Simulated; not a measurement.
# SiGeO (singlet): correlated methods under varied settings at a displaced geometry (v1)

What do other methods and options give for SiGeO (singlet) at this geometry, and how long do they take?

The runs use an electronic-structure code, Gaussian basis; the settings change from run to run.

20 further runs of the same task are left out: 13 that didn't finish, 7 set aside as unsound or not needed.

## 1. The geometry

The geometry is a PBE0/def2-TZVP stationary point (not a proven minimum) with its atoms shifted at random (size 0.040 Å). No spin-orbit coupling is included. The filled d shell of Ge may be among the frozen orbitals whatever the setting's name suggests; the logs give the count.

3 atoms, charge 0, spin multiplicity 1.

Atoms are counted from 1 here; the program's logs count them from 0.

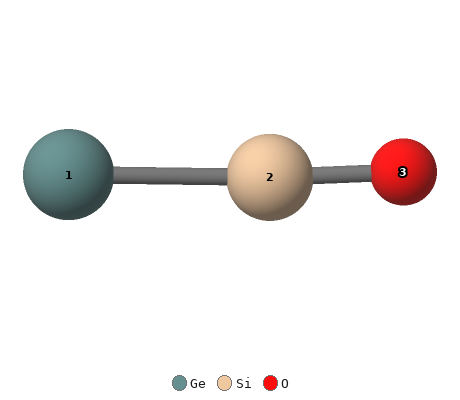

The geometry (germanium teal, silicon light orange, oxygen red); atoms are numbered from 1 in the order of the file.

Geometry (Å):

```mol
GeOSi
  3D, bonds by distance, orders not assigned

  3  2  0  0  0  0  0  0  0  0999 V2000
   -0.0154   -0.0090    2.0878 Ge  0  0
   -0.0163   -0.0252   -0.2640 Si  0  0
    0.0317    0.0342   -1.8238 O   0  0
  1  2  8  0
  2  3  8  0
M  END
```

## 2. CCSD(T)/cc-pVDZ

Input file in.yaml:

```yaml
crystal:
  periodic: [false, false, false]
  atoms:
    - {symbol: Ge, position_ang: [-0.015433, -0.009008, 2.087840]}
    - {symbol: Si, position_ang: [-0.016266, -0.025151, -0.264013]}
    - {symbol: O, position_ang: [0.031698, 0.034159, -1.823827]}
basis:
  gaussian: {orbitals: cc-pVDZ, fitting: {mean_field: def2-universal-jkfit}}
magnetization: {spin_polarized: false}
hamiltonian: {xc: {name: PBE}}
correlation: {method: ccsd_t, electrons: valence}
```

The run is started by

```console
dft run in.yaml --threads 1 --pin off --events-out ev --progress --plain --max-ram 2393MiB
```

Output, shortened:

```text
Functional definition: PBE
  name "PBE"
  cite "Perdew, Burke & Ernzerhof, Phys. Rev. Lett. 77, 3865 (1996) doi:10.1103/PhysRevLett.77.3865"
  parent pbe
[...]
471 factors; integrals over basis functions are off by at most 9.0e-2 eV
[...]
mean field -66425.48623294 eV, -2441.0915942490 hartree, gradient 2.3e-10 eV, S^2 0.000000; 5 other end points of the search recorded, 0 dependent functions left out; unrestricted orbitals would lower it
unrestricted determinant -66370.64889230 eV, -2439.0763591505 hartree, S^2 1.0195
15 core orbitals not correlated: weight in the atoms' cores, before any rotation towards them, 1.000 or more for the frozen orbitals, at most 0.000 for the correlated occupied ones
reference -66368.45271936 eV, -2438.9956512834 hartree; 12, 12 occupied and 32, 32 virtual orbitals, 471 factors
second order -11.40920436 eV of doubles, -0.98324659 eV of singles
cycle   1  -10.19628394 eV  change     2.1e0 eV  update   2.7e-1
[...]
cycle  13  -11.45281036 eV  change   -2.8e-5 eV  update   1.9e-5
perturbative correction -0.70406161 eV, -0.0258737871 hartree
Total energy: -66380.60959133 eV, -2439.4424080883 hartree
```

It took 15 s on 1 thread of Arm Neoverse V1, shared host.

From the report: correlation -12.1569 eV; T1 0.019; largest double amplitude 0.12. The orbitals are Kohn-Sham ones, so correlation energy and T1 don't compare with those on Hartree-Fock orbitals.

## 3. NEVPT2(4,5)/cc-pVDZ

Input file in.yaml:

```yaml
crystal:
  periodic: [false, false, false]
  atoms:
    - {symbol: Ge, position_ang: [-0.015433, -0.009008, 2.087840]}
    - {symbol: Si, position_ang: [-0.016266, -0.025151, -0.264013]}
    - {symbol: O, position_ang: [0.031698, 0.034159, -1.823827]}
basis:
  gaussian: {orbitals: cc-pVDZ}
correlation: {method: sc_nevpt2, electrons: outside_noble_gas, active_space: {window: {electrons: 4, orbitals: 5}}}
```

The command is unchanged.

Output, shortened:

```text
Functional definition: HF
  name "HF"
  cite "Fock, Z. Phys. 61, 126 (1930) doi:10.1007/BF01340294"
  parent pbe
[...]
643 factors; integrals over basis functions are off by at most 6.5e-4 eV
[...]
mean field -66369.71781183 eV, -2439.0421425743 hartree, gradient 1.6e-6 eV, S^2 0.000000; 8 other end points of the search recorded, 0 dependent functions left out; unrestricted orbitals would lower it
reference -66369.71781183 eV, -2439.0421425743 hartree; 27, 27 occupied and 32, 32 virtual orbitals, 643 factors
state -66371.68054381 eV, -2439.1142716443 hartree
state -66371.68054381 eV, -2439.1142716443 hartree; corrected -66378.56466783 eV, -2439.3672585355 hartree
state -66370.84503570 eV, -2439.0835672875 hartree
state -66370.84503570 eV, -2439.0835672875 hartree; corrected -66379.45452042 eV, -2439.3999600152 hartree
state -66370.84503570 eV, -2439.0835672875 hartree; corrected -66379.45452042 eV, -2439.3999600152 hartree
the orbitals are reached from a further start. From the first start the search ends at -66371.68053788 eV, -2439.1142714264 hartree
WARN: the results are in doubt because another end's mean lies 0.836 eV lower, and its corrected mean 0.890 eV higher
Total energy: -66379.45452042 eV, -2439.3999600152 hartree
In doubt: another end's mean lies 0.836 eV lower, and its corrected mean 0.890 eV higher
```

Wall time 23 s (1 thread of Arm Neoverse V1, shared host).

From the report: 52 determinants; active occupations 1.95, 1.73, 0.22, 0.06, 0.04. Mind the lines of doubt at the end of the log.

## 4. CCSDT/cc-pVDZ

Changes to in.yaml since step 3:

```diff
@@ -8,2 +8,4 @@
   gaussian: {orbitals: cc-pVDZ}
-correlation: {method: sc_nevpt2, electrons: outside_noble_gas, active_space: {window: {electrons: 4, orbitals: 5}}}
+magnetization: {spin_polarized: false}
+hamiltonian: {xc: {name: r2SCAN}}
+correlation: {method: ccsdt, electrons: outside_noble_gas}
```

Same command.

Output, shortened:

```text
Functional definition: r2SCAN
  name "r2SCAN"
  cite "Furness, Kaplan, Ning, Perdew & Sun, J. Phys. Chem. Lett. 11, 8208 (2020) doi:10.1021/acs.jpclett.0c02405"
  cite "Furness, Kaplan, Ning, Perdew & Sun, J. Phys. Chem. Lett. 11, 9248 (2020) doi:10.1021/acs.jpclett.0c03077"
  parent r2scan
[...]
1089 factors; integrals over basis functions are off by at most 1.6e-7 eV
[...]
mean field -66437.71282637 eV, -2441.5409132701 hartree, gradient 7.5e-11 eV, S^2 0.000000; 7 other end points of the search recorded, 0 dependent functions left out; unrestricted orbitals would lower it
unrestricted determinant -66370.65174861 eV, -2439.0764641177 hartree, S^2 1.0195
20 core orbitals not correlated: weight in the atoms' cores, before any rotation towards them, 0.999 or more for the frozen orbitals, at most 0.000 for the correlated occupied ones
reference -66368.77064765 eV, -2439.0073349327 hartree; 7, 7 occupied and 32, 32 virtual orbitals, 1089 factors
second order -10.61475957 eV of doubles, -0.56016752 eV of singles
cycle   1  -9.45413068 eV  change     1.7e0 eV  update   2.7e-1
[...]
cycle  34  -11.22494129 eV  change    6.1e-8 eV  update   6.1e-7
Total energy: -66379.99558894 eV, -2439.4198439167 hartree
```

Wall time 89 s (1 thread of Arm Neoverse V1, shared host); peak memory 0.26 GiB.

From the report: correlation -11.2249 eV; T1 0.016; largest double amplitude 0.47. The orbitals are Kohn-Sham ones, so correlation energy and T1 don't compare with those on Hartree-Fock orbitals.

## 5. BCCD on UHF/cc-pVDZ

Changes to in.yaml since step 4:

```diff
@@ -8,4 +8,3 @@
   gaussian: {orbitals: cc-pVDZ}
-magnetization: {spin_polarized: false}
-hamiltonian: {xc: {name: r2SCAN}}
-correlation: {method: ccsdt, electrons: outside_noble_gas}
+magnetization: {spin_polarized: true, initial_magnetization: 0}
+correlation: {method: bccd, electrons: outside_noble_gas}
```

Launched as before.

Output, shortened:

```text
Functional definition: HF
  name "HF"
  cite "Fock, Z. Phys. 61, 126 (1930) doi:10.1007/BF01340294"
  parent pbe
[...]
643 factors; integrals over basis functions are off by at most 6.5e-4 eV
[...]
mean field -66370.65163327 eV, -2439.0764598792 hartree, gradient 6.7e-9 eV, S^2 1.019497; 18 other end points of the search recorded, 0 dependent functions left out
determinant -66370.65163327 eV, -2439.0764598792 hartree, with singles and doubles -66380.21035277 eV, -2439.4277363416 hartree
determinant -66369.71781183 eV, -2439.0421425743 hartree, with singles and doubles -66379.67773486 eV, -2439.4081629946 hartree
determinant -66369.71774949 eV, -2439.0421402834 hartree, with singles and doubles -66379.67795172 eV, -2439.4081709639 hartree
determinant -66368.03929893 eV, -2438.9804583630 hartree, with singles and doubles -66377.32917440 eV, -2439.3218549897 hartree
[...]
determinant -66370.65163327 eV, -2439.0764598792 hartree, with singles and doubles -66380.22523165 eV, -2439.4282831305 hartree
determinant -66369.71781183 eV, -2439.0421425743 hartree, with singles and doubles -66379.68330815 eV, -2439.4083678093 hartree
determinant -66369.71774949 eV, -2439.0421402834 hartree, with singles and doubles -66379.68351085 eV, -2439.4083752581 hartree
20 core orbitals not correlated: weight in the atoms' cores, before any rotation towards them, 1.000 or more for the frozen orbitals, at most 0.000 for the correlated occupied ones
reference -66370.65163327 eV, -2439.0764598792 hartree; 7, 7 occupied and 32, 32 virtual orbitals, 643 factors
second order -9.14312331 eV of doubles, -0.00000000 eV of singles
cycle   1  -9.45848422 eV  change    1.2e-1 eV  update   3.9e-2
[...]
cycle  13  -9.49841024 eV  change   -5.1e-6 eV  update   5.5e-6
WARN: the results are in doubt because among natural orbitals full CI differs from the method by +0.439 eV
Total energy: -66380.15004351 eV, -2439.4255200172 hartree
In doubt: among natural orbitals full CI differs from the method by +0.439 eV
```

Run time: 98 s. Hardware: 1 thread of Arm Neoverse V1, shared host.

From the report: ⟨S²⟩ of the determinant 1.019 (pure singlet: 0.00); correlation -9.4984 eV; largest double amplitude 0.14. The determinant is far from a pure spin state, so its energy mixes those of several spin states (harmless only where they are near-degenerate, as at dissociation). The program marks this result as in doubt; its last lines say why.

## 6. All runs side by side

 † marks a result that the program doubts.

```csv
level,correlated,functions,energy (eV),time
CCSD(T)/cc-pVDZ (on PBE orbitals),valence,59,-66380.6096,15 s
"NEVPT2(4,5)/cc-pVDZ †",outside noble gas,59,-66379.4545,23 s
CCSDT/cc-pVDZ (on r2SCAN orbitals),outside noble gas,59,-66379.9956,89 s
BCCD on UHF/cc-pVDZ †,outside noble gas,59,-66380.1500,98 s
```

## 7. Outcome

| quantity | value |
| --- | --- |
| runs | 4 |
| quickest | CCSD(T)/cc-pVDZ (on PBE orbitals), 15 s |
| slowest | BCCD on UHF/cc-pVDZ †, 98 s |

In words: Total energies in different bases, with other cores or another treatment of relativity can't be set against each other. BCCD on UHF/cc-pVDZ † took 7 times as long as CCSD(T)/cc-pVDZ (on PBE orbitals); the jobs differ in more than the method.
